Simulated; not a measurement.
**Run report: Hf₃N₂, single-point calculation**

Hf₃N₂ (C2/m, 5 atoms in the cell), computed with DFT, PBE, plane waves, PAW, no spin polarisation.

The structure derives from a Materials Project entry. Figures and captions count atoms from 1; the log counts them from 0 in places.

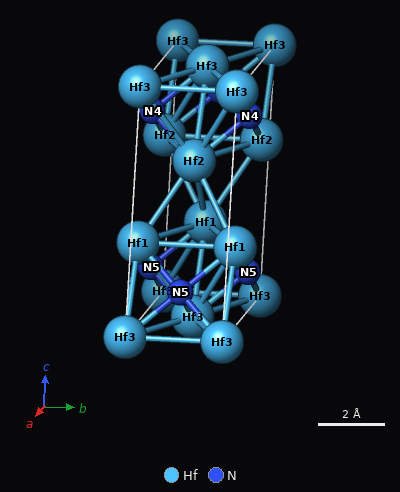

**Figure 1.** The structure as given in the input (ball-and-stick view of the cell 2 times as large as that of the calculation, set on its symmetry axes, seen slightly off an axis; atoms are numbered from 1 in the order of the input).

Input:
```yaml
crystal:
  lattice:
    - [1.5159990257, 0.7964527773, 7.336890245]
    - [-1.5159990257, 0.7964527773, 7.336890245]
    - [0.0, -2.1111444612, 7.4016721227]
  atoms:
    - { symbol: Hf, position: [0.7866154478, 0.7866154478, 0.765192377] }
    - { symbol: Hf, position: [0.2133845522, 0.2133845522, 0.234807623] }
    - { symbol: Hf, position: [0.0, 0.0, 0.0] }
    - { symbol: "N", position: [0.607908524, 0.607908524, 0.6153073625] }
    - { symbol: "N", position: [0.392091476, 0.392091476, 0.3846926375] }
  symmetry: { detect: false }
basis:
  ecutwfc: 420
  ecutrho_ratio: 12
kpoints:
  mp_grid: { grid: [12, 12, 12] }
hamiltonian:
  xc: pbe
scf:
  occupations: { method: gaussian, width: 0.1 }
output:
  forces: true
  eigenvalues: true
  stress: true
```

Run on 1 thread of AMD EPYC (Zen 5), 64 GiB of memory available, shared host.

Command:
```bash
dft run input.yaml --threads 1 --pin off --max-ram 2560MiB --backend cpu --events-out ev --progress --plain --runs-dir out
```

Output:
```
basis.fft_grid_basis auto: the FFT boxes are laid along the combinations [[1, -1, 0], [1, 0, -1], [1, 0, 0]] of the cell's own vectors, 3.032, 3.280 and 7.534 Å long. The dense box has 36×40×90 points. Along the cell's own vectors, as sized, it would have 90×90×90, 5.62 times as many. Of the 4 symmetry operations that the crystal satisfies within crystal.symmetry.tolerance (time reversal apart; of a slab, those that keep its plane) the dense box along the cell's own vectors carries 4, and the one as laid loses 2 of those. basis.fft_grid_basis: typed keeps the cell's own vectors: state it where this run's energies or levels are differenced outside the engine with another run's, or held beside a run that keeps those vectors.
Engine: dft, x86_64-unknown-linux-gnu
Pseudopotentials: kind: paw
Pseudopotential: Hf, paw, valence charge 26, recommended cutoff 420 eV (normal), Hf.paw
Pseudopotential: N, paw, valence charge 5, recommended cutoff 420 eV (normal), N.paw
Functional definition: PBE
  parameter kappa = 0.804
  parameter beta = 0.06672455060314922
  exchange = pbe_x(kappa = kappa, mu = beta*pi^2/3)
  correlation = pbe_c(beta = beta)
Crystal: 5 atoms, lattice volume = 64.837 Å³
Basis set: ecut = 420 eV, 1269 PW (Γ), FFT grids on a1−a2, a1−a3, a1, exchange–correlation on 72×80×180 points (8 copies of the dense FFT grid, shifted against one another)
Bands: 53, of which v1, the nominal top of the filled ones, is band 44 counted from 1 (43 counted from 0)
Symmetry: 1 space group operations
k-points: 868 of 1728 (time reversal used)
Non-local potential: Hf, projectors of the file, l = 0: 3, l = 1: 2, l = 2: 2, l = 3: 3
Non-local potential: N, projectors of the file, l = 0: 2, l = 1: 2, l = 2: 1
PAW form: soft (Blöchl's): semilocal exchange-correlation on the pseudo side does not see the compensation charge
PAW one-centre angular grid: Hf, 590 points (default); XC on 64 Gauss nodes
PAW one-centre angular grid: N, 110 points (default); XC on 64 Gauss nodes
Initial density: superposition of atomic densities (neutral atoms: chi_scale 0, normalization atom), corrected by the library's trained network
Initial wavefunctions: pseudopotential atomic-orbital guess
Functional: x = pbe(κ = 0.804, μ = 0.2195149727645171), c = pbe(β = 0.06672455060314922)
SCF iter   1: F=—  HF=-47938.440002 eV  |F-HF|=—  |Δ(HF+E_count)|=         —  Δρ=1.01e-2  dr2=3.37e-1  ethr=1.77e-3  ⟨swp⟩=4.7  Hψ=136772  notcnv=0  defer=446
preconditioner: auto → Kerker (q_TF=auto, 2.871 Å⁻¹)  [metal: Δε(μ)=0.004 eV  Ē_g=17.969 eV  σ=0.100 eV  W_gap=0.03  n_scr=30 (ndim 8)  ℏωp=41.8 eV  f_vac=0.000  D(μ)=1.84/eV (n_scr^D=8)]
SCF iter   2: F=—  HF=-47938.414788 eV  |F-HF|=—  |Δ(HF+E_count)|=   2.52e-2  Δρ=5.75e-3  dr2=1.30e-1  ethr=3.83e-4  ⟨swp⟩=1.0  Hψ=52973  notcnv=0  defer=663
SCF iter   3: F=—  HF=-47938.403579 eV  |F-HF|=—  |Δ(HF+E_count)|=   1.12e-2  Δρ=2.34e-3  dr2=8.80e-3  ethr=1.48e-4  ⟨swp⟩=2.0  Hψ=73487  notcnv=0  defer=663
SCF iter   4: F=—  HF=-47938.398858 eV  |F-HF|=—  |Δ(HF+E_count)|=   4.72e-3  Δρ=9.87e-4  dr2=8.95e-4  ethr=1.00e-5  ⟨swp⟩=2.0  Hψ=81070  notcnv=0  defer=663
SCF iter   5: F=—  HF=-47938.398725 eV  |F-HF|=—  |Δ(HF+E_count)|=   1.33e-4  Δρ=4.10e-4  dr2=2.49e-4  ethr=1.02e-6  ⟨swp⟩=2.0  Hψ=69094  notcnv=0  defer=663
SCF iter   6: F=—  HF=-47938.398638 eV  |F-HF|=—  |Δ(HF+E_count)|=   8.70e-5  Δρ=1.12e-4  dr2=1.49e-5  ethr=2.83e-7  ⟨swp⟩=2.0  Hψ=69192  notcnv=0  defer=663
SCF iter   7: F=—  HF=-47938.398642 eV  |F-HF|=—  |Δ(HF+E_count)|=   3.73e-6  Δρ=8.03e-5  dr2=4.91e-6  ethr=1.69e-8  ⟨swp⟩=2.1  Hψ=83552  notcnv=0  defer=2342
SCF iter   8: F=—  HF=-47938.398639 eV  |F-HF|=—  |Δ(HF+E_count)|=   2.61e-6  Δρ=4.82e-5  dr2=1.68e-6  ethr=5.58e-9  ⟨swp⟩=2.0  Hψ=80475  notcnv=0  defer=2371
SCF iter   9: F=—  HF=-47938.398638 eV  |F-HF|=—  |Δ(HF+E_count)|=   9.62e-7  Δρ=1.44e-5  dr2=1.99e-7  ethr=1.91e-9  ⟨swp⟩=2.0  Hψ=80302  notcnv=0  defer=2374
SCF iter  10: F=-47938.398638 eV  HF=-47938.398638 eV  |F-HF|=1.52e-8  |Δ(HF+E_count)|=   4.44e-8  Δρ=4.77e-6  dr2=2.05e-8  ethr=1.14e-10  ⟨swp⟩=10.9  Hψ=229302  notcnv=0
SCF 1 converged in 10 iterations: F = -47938.398638 eV  dr2 = 2.05e-8
  greatest PAW one-centre occupation: 0.998 electrons in one spin orbital (limit 2), on the Hf atom at site 1 (counted from 0), in its partial waves of l = 0
```

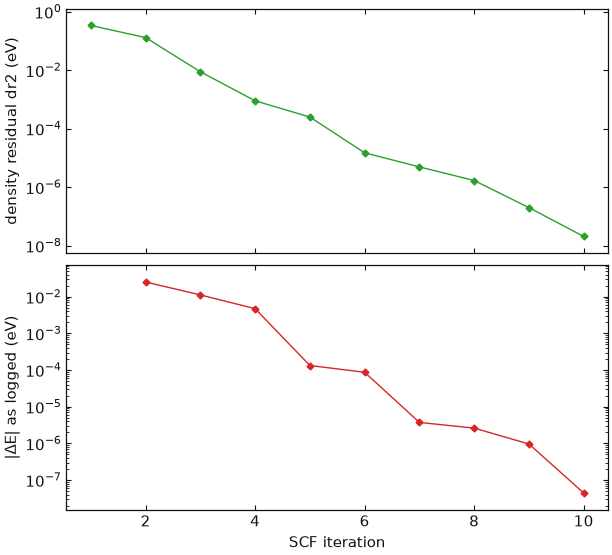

**Figure 2.** Convergence of the self-consistent field: density residual dr2 and size of the energy change against the SCF iteration. The residual falls at every step.

```
SCF converged after 10 iterations
Free energy (F): -47938.398638 eV
Harris-Foulkes:  -47938.398638 eV  (|F-HF|=1.52e-8)
Internal energy: -47938.388256 eV  (E = F + TS)
E sigma→0 (E₀):  -47938.393447 eV
Entropy (-TS):   -0.010382 eV (-2.076 meV/atom)
Fermi energy:    23.308325 eV
--- Per-component energies (eV) ---
  E_band       = 510.341440
  E_kinetic    = 1549.209540
  E_local      = -14166.887297  (includes V_loc(G=0)·N_el)
  E_nonlocal   = -3639.160259
  E_hartree    = 6752.652099
  E_xc         = -1027.484525
  E_vxc        = -961.246480  (∫ρ·V_xc dr)
  E_paw        = -21040.877229  (= ΣΔE_a)
  E_vpaw       = 4223.123146  (= ΣTr[D̂ρ^β])
  E_aug_tail   = -0.000000  (compensation charges beyond the density's cutoff)
  E_ewald      = -16365.840584
  E_smearing   = -0.010382  (= −TS)
  E_closure    = 0.000000  (closes the sum)
  Σ components = -47938.398638   (vs F -47938.398638, Δ=0.00e0)
--- Forces (eV/Å), atoms counted from 1 ---
  atom   1  Hf     0.00000000     0.00008693    -0.00007968
  atom   2  Hf    -0.00000004    -0.00008691     0.00007937
  atom   3  Hf     0.00000005     0.00000000     0.00000027
  atom   4  N      0.00000002    -0.00010860    -0.00010348
  atom   5  N      0.00000000     0.00010857     0.00010338
  max |Σ_I F_I| component: 1.41e-7 eV/Å
--- Stress (GPa, compression-positive) ---
       31.425102       0.000000      -0.000000
        0.000000       0.328922       3.033146
       -0.000000       3.033146      27.957702
  P = ⅓ Tr σ = 19.9039 GPa (199.039 kbar)
--- Band table (eV; the first three rows and the last of 868) ---
  k-point 0: bands = ["-38.9271", "-38.1503", "-38.0939", "-8.0692", "-7.4830", "-7.3754", "-7.3282", "-6.7031", "-6.5867", "-6.5504", "-6.5365", "-6.4724", "6.6047", "8.1746", "11.1358", "11.1688", "11.1789", "11.2108", "11.2138", "11.2312", "11.2581", "11.9123", "11.9309", "11.9339", "11.9404", "11.9501", "11.9501", "11.9610", "11.9697", "11.9879", "11.9897", "11.9989", "12.0065", "12.0301", "12.0318", "15.3560", "17.2837", "18.1861", "18.2446", "19.1906", "19.9594", "20.5536", "23.2350", "23.9094", "24.0333", "24.5188", "24.7691", "25.2959", "25.8962", "25.9504", "26.1619", "27.3586", "27.6795"]
  k-point 1: bands = ["-38.9250", "-38.1475", "-38.0930", "-8.0591", "-7.5484", "-7.3830", "-7.2947", "-6.7467", "-6.6101", "-6.5638", "-6.5467", "-6.4742", "6.7088", "8.1457", "11.1374", "11.1714", "11.1815", "11.2104", "11.2134", "11.2295", "11.2539", "11.9125", "11.9303", "11.9371", "11.9422", "11.9518", "11.9523", "11.9630", "11.9698", "11.9887", "11.9893", "11.9978", "12.0057", "12.0268", "12.0290", "15.5267", "17.1741", "18.2468", "18.4618", "18.6413", "19.8864", "20.8828", "22.7320", "23.7023", "24.1358", "24.7739", "24.8569", "25.7282", "25.8062", "26.1162", "26.4390", "27.3391", "28.0360"]
  k-point 2: bands = ["-38.9193", "-38.1398", "-38.0907", "-8.0316", "-7.6905", "-7.4035", "-7.2399", "-6.8477", "-6.7120", "-6.5743", "-6.5727", "-6.4808", "6.9871", "8.0672", "11.1432", "11.1787", "11.1888", "11.2081", "11.2122", "11.2264", "11.2429", "11.9122", "11.9342", "11.9432", "11.9467", "11.9562", "11.9586", "11.9634", "11.9748", "11.9860", "11.9915", "11.9940", "12.0052", "12.0177", "12.0227", "15.9895", "17.0683", "17.7370", "18.3966", "18.8023", "19.7157", "21.2184", "21.9868", "23.1606", "24.7043", "25.0457", "25.1469", "25.4760", "26.0991", "27.0585", "27.2112", "27.6524", "28.2778"]
  k-point 867: bands = ["-38.9270", "-38.1519", "-38.0924", "-8.1436", "-7.4834", "-7.3756", "-7.0723", "-6.7651", "-6.7007", "-6.5609", "-6.5324", "-6.4762", "6.7141", "8.0449", "11.1357", "11.1688", "11.1755", "11.2035", "11.2138", "11.2295", "11.2581", "11.9102", "11.9189", "11.9276", "11.9444", "11.9460", "11.9467", "11.9478", "11.9893", "11.9934", "11.9945", "11.9999", "12.0121", "12.0298", "12.0318", "15.6593", "17.3449", "17.5216", "18.2498", "19.0822", "19.8214", "21.9048", "22.7298", "22.8516", "24.3792", "24.7834", "25.0937", "25.5637", "25.8406", "26.8261", "26.9329", "27.3767", "27.5324"]
```

Key numbers:

```csv
quantity,value
outcome,converged
space group (tolerance 0.01 Å),C2/m (12)
electrons treated,88
free energy,−47938.3986 eV
Fermi energy,23.308 eV
gap on the k-point mesh,none (metallic)
pressure,19.90 GPa
largest force (length of the vector),under 0.001 eV/Å
wall time,82 s
peak memory,2.1 GiB
```

Notes:

Settings chosen away from the usual ones: crystal.symmetry set to {"detect": false}; basis.ecutrho_ratio set to 12. Spin–orbit coupling is left out, which matters for Hf.
